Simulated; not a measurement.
# The complex S_H-Sr_Mg in MgH2 (Pbcn) at charge −1, part 2 of 2

How does the lattice of MgH2 (Pbcn) respond to S_H-Sr_Mg at charge −1, and which states lie at the filling edge? The model is a cell of 72 host atoms with 1 H and 1 Mg taken out and 1 S and 1 Sr put in.

Plane-wave PAW DFT, PBEsol; relaxation and single points of a defect supercell at fixed charge in a uniform background.

So far: Set-up; Relaxation, PBEsol.

## (3) Single point on the relaxed structure

Level of this step: plane-wave PAW DFT, PBEsol; single point of a charged defect supercell on the structure relaxed with PBEsol.

This run also reports how far each state near the gap is spread.

qm1.point/input.yaml

```yaml
crystal:
  checkpoint: "../qm1.relax.run"
  host: checkpoint
total_charge: -1
basis:
  ecutwfc: 420
  xc_grid: 2
hamiltonian:
  xc: pbesol
kpoints:
  mp_grid: { grid: [1, 1, 1], shift: [0.25, 0.25, 0.25] }
scf:
  occupations: { method: fixed }
  max_iter: 60
output:
  forces: true
  eigenvalues: true
  charged_corrections:
    epsilon: [4.23, 4.33, 4.34]
    static_epsilon: [11.82, 11.4, 11.83]
    defect_position: [0.452128, 0.768102, 0.332547]
  eigenstates: { localisation: true }
  populations: true
  band_densities: [{ bands: [v1, v1] }, { bands: [c1, c1] }]
  write_density: true
  write_potential: true
  volumetric_format: npy
checkpoint:
  read: "../qm1.relax.run"
  write: "../qm1.point.run"
  compress: false
  write_wavefunctions: false
  write_every: 100000
```

Launch:

```
dft run input.yaml --threads 2 --pin off --max-ram 3768MiB --backend cpu --events-out ev --progress --plain --runs-dir out
```

Numbers of over 12 decimals in the logs are rounded to 6 here.

The program printed:

```text
[...]
crystal.checkpoint: the structure is that of <dir>, a `relax` run, at its step 11: its result, under pbesol at a charge of -1 e; 72 atoms read, 0 with a starting moment; crystal.structure_sha256 for this input is
[...]
Crystal: 72 atoms, lattice volume = 709.006 Å³
Basis set: ecut = 420 eV, 13899 PW (Γ), exchange–correlation on 144×96×144 points (8 copies of the dense FFT grid, shifted against one another)
Bands: 219, of which v1, the nominal top of the filled ones, is band 147 counted from 1 (146 counted from 0)
Symmetry: 1 space group operations
[...]
k-points: 1
[...]
SCF iter   1: F=—  HF=-49098.387748 eV  |F-HF|=—  |Δ(HF+E_count)|=         —  Δρ=1.14e-6  dr2=1.30e-8  ethr=1.39e-11  ⟨swp⟩=3.0  Hψ=508  notcnv=0
[...]
SCF iter   2: F=-49098.387748 eV  HF=-49098.387748 eV  |F-HF|=1.13e-9  |Δ(HF+E_count)|=  5.89e-10  Δρ=6.13e-7  dr2=3.24e-9  ethr=4.41e-12  ⟨swp⟩=7.0  Hψ=920  notcnv=0
SCF 1 converged in 2 iterations: F = -49098.387748 eV  dr2 = 3.24e-9
[...]
SCF converged after 2 iterations
Free energy (F): -49098.387748 eV
[...]
Internal energy: -49098.387748 eV  (E = F + TS)
E sigma→0 (E₀):  -49098.387748 eV
Fermi energy:    3.322173 eV
[...]
--- Forces (eV/Å), atoms counted from 1 ---
  atom   1  Mg     0.00212133     0.00224345     0.00228812
  atom   2  Mg     0.00199124    -0.00099103     0.00174535
  [... 5 atoms left out ...]
  atom   8  Mg     0.00041880     0.00256609    -0.00565616
  [... 2 atoms left out ...]
  atom  11  Sr    -0.00126177     0.00319218     0.00114224
  [... 5 atoms left out ...]
  atom  17  H      0.00067773     0.00073524     0.00143419
  [... 7 atoms left out ...]
  atom  25  H     -0.00274435     0.00054604     0.00226528
  atom  26  H      0.00147719     0.00352216    -0.00289966
  [... 5 atoms left out ...]
  atom  32  H      0.00308351    -0.00044255    -0.00269227
  [... 2 atoms left out ...]
  atom  35  S      0.00682110    -0.00615310     0.00830562
  [... 23 atoms left out ...]
  atom  59  H      0.00230002     0.00060134    -0.00035927
  [... 5 atoms left out ...]
  atom  65  H      0.00124250     0.00122621    -0.00002372
  [... 7 atoms left out ...]
  max |Σ_I F_I| component: 1.03e-5 eV/Å
[...]
F Makov-Payne    = n/a  (the rows are of the electrons' constant alone; dft place-levels tells what screens the charge)
[...]
--- Band table (eV) ---
[...]
--- Löwdin populations: 72 sites ---
  site symbol       q [e]
     0     Mg      8.5613
     1     Mg      8.5805
  [... 5 atoms left out ...]
     7     Mg      8.5798
  [... 2 atoms left out ...]
    10     Sr      8.4231
  [... 5 atoms left out ...]
    16      H      1.6447
  [... 7 atoms left out ...]
    24      H      1.6664
    25      H      1.6708
  [... 5 atoms left out ...]
    31      H      1.6639
  [... 2 atoms left out ...]
    34      S      7.3009
  [... 23 atoms left out ...]
    58      H      1.6694
  [... 5 atoms left out ...]
    64      H      1.6628
  [... 7 atoms left out ...]
  spilling = 0.008685 (of n_electrons = 294.000000)
--- Band densities, each state counted as filled ---
  window                                       electrons  max residual (eV)  cut levels
  bands: [v1, v1]                               2.000000             2.0e-9           0
  bands: [c1, c1]                               2.000000             2.7e-5           0
```

Wall time 5.8 s (2 threads of Intel Xeon 6975P-C (Granite Rapids), shared host); peak memory 1.1 GiB; 10 s of CPU time.

States next to the filling edge at the first k-point, on the run's own zero (eigenstates.tsv). The participation number counts the atoms that a state is spread over, of 72; bands count from 0.

```
spin  band  energy (eV)  occupation  participation  largest share on  share
both   141        2.465        2.00           26.5               H29   0.10
both   142        2.647        2.00           29.9               H65   0.09
both   143        2.785        2.00           28.5               S35   0.08
both   144        3.001        2.00           12.9               S35   0.23
both   145        3.113        2.00            9.5               S35   0.27
both   146        3.322        2.00            7.5               H13   0.28
both   147        6.522        0.00           62.9               H31   0.03
both   148        6.620        0.00           62.4               H64   0.03
both   149        6.769        0.00           62.6              Mg40   0.03
both   150        7.052        0.00           60.3               H33   0.03
both   151        7.172        0.00           62.5              Mg10   0.03
```

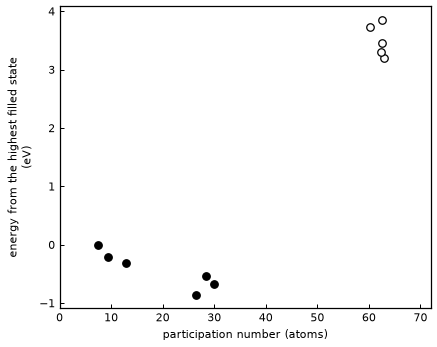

States next to the filling edge at the first k-point: energy against spread. Filled marks are occupied, open marks empty.

Under PBEsol at one point at (¼, ¼, ¼), the highest filled state is spread over 7 of 72 atoms, and the lowest empty one, 3.20 eV above it, is spread over 63 of 72 atoms.

Löwdin populations of the atoms near the centre, and their excess over far atoms of the same element, which can also hold differences between inequivalent host sites (the log counts sites from 0):

```
atom  distance from the centre (Å)  electrons  excess
 S35                          1.28      7.301       -
Sr11                          1.89      8.423       -
 H17                          2.24      1.645  -0.027
 Mg2                          2.40      8.581   0.005
 H65                          2.43      1.663  -0.009
 H25                          2.67      1.666  -0.005
 Mg8                          2.72      8.580   0.004
 H26                          2.73      1.671  -0.001
```

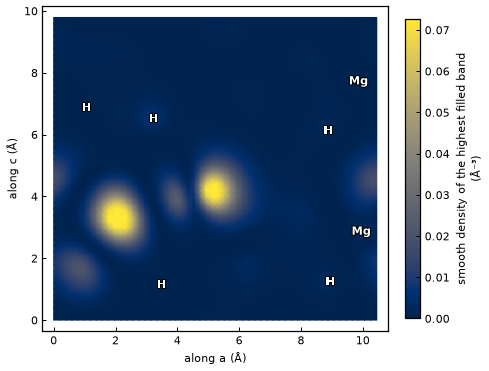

Smooth density of the highest filled band in the ac plane at fractional y = 0.768, through the centre, with atoms of Mg and H within 0.45 Å of it.

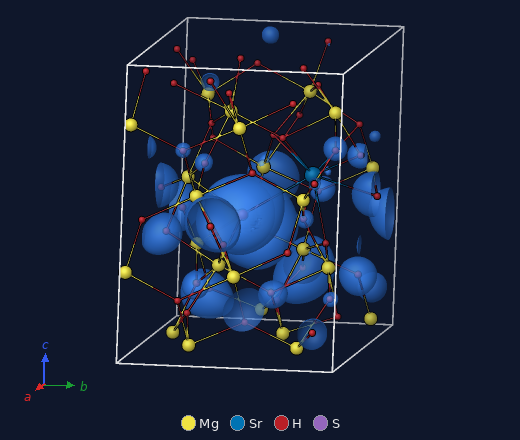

Surface of smooth density of the highest filled band = 0.0075 Å⁻³, which holds about 70 % of the integral of its size.

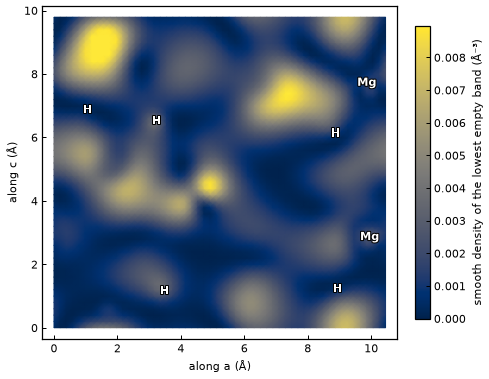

Smooth density of the lowest empty band in the ac plane at fractional y = 0.768, through the centre, with atoms of Mg and H within 0.45 Å of it.

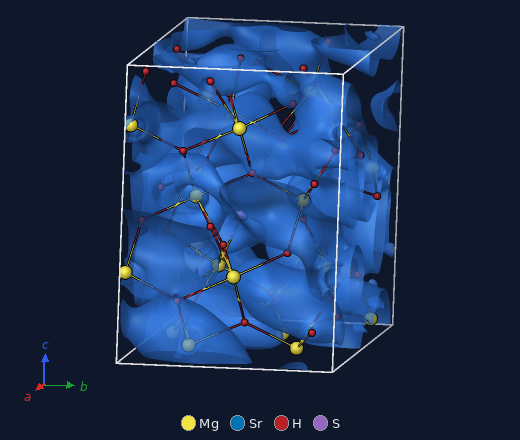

Surface of smooth density of the lowest empty band = 0.0031 Å⁻³, which holds about 70 % of the integral of its size.

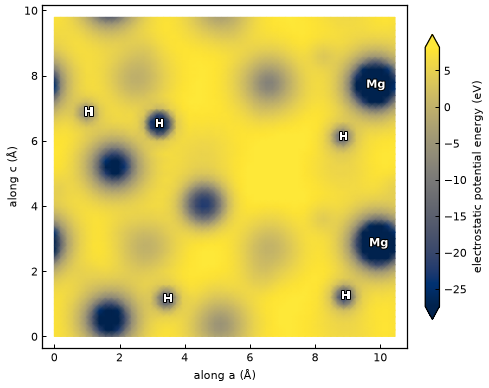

Electrostatic potential energy in the ac plane at fractional y = 0.768, through the centre, with atoms of Mg and H within 0.45 Å of it. With pseudopotentials it is smooth inside the atoms' cores, unlike the true potential.

## (4) Outcome

- charge: −1
- total moment: none, the run has no spin polarisation
- energy gained in the first finished relaxation of this state as set up: 11.54 eV, from the randomly displaced start
- largest displacement from the ideal sites: 1.01 Å
- atoms nearest to the centre: S 1.28, Sr 1.89, H 2.24, Mg 2.40, H 2.43, H 2.67, Mg 2.72 Å
- highest filled state at the first k-point: spread over 7 of 72 atoms
- lowest empty state at the first k-point: 3.20 eV above it, spread over 63 of 72 atoms

What this shows: At charge −1 the cell relaxes by 11.54 eV from its start (a figure that depends in part on that start) in its first finished relaxation; after the last one (PBEsol) atoms stand up to 1.01 Å from the ideal sites; at the first k-point the highest filled state is spread over 7 of 72 atoms and the lowest empty one lies 3.20 eV above it. The energy fell by 11.543 eV from the randomly displaced start; against the sites as typed, S35 ends farthest off, by 1.01 Å, once the mean shift is taken out. What this leaves open: one k-point off the zone centre stands for the whole zone; the images are only 7.0 Å apart; PBEsol makes the gap too small and tends to spread out bound carriers.

[Logs are printed without paths, hosts, clocks, repeated set-up lines and the standing remarks that a program may print on its own settings, such as how far it seeks lower states.]

[Hosts, paths, dates, database ids (printed as entryN), source tags and the programs' standing remarks are cut or masked in the printed files.]

[A defect's name tells the site on which it was built; relaxed atoms can leave that site.]

[For some hosts the program warned that the k-mesh of the response run may be too coarse for force constants and the static dielectric constant; such warnings are not shown here.]
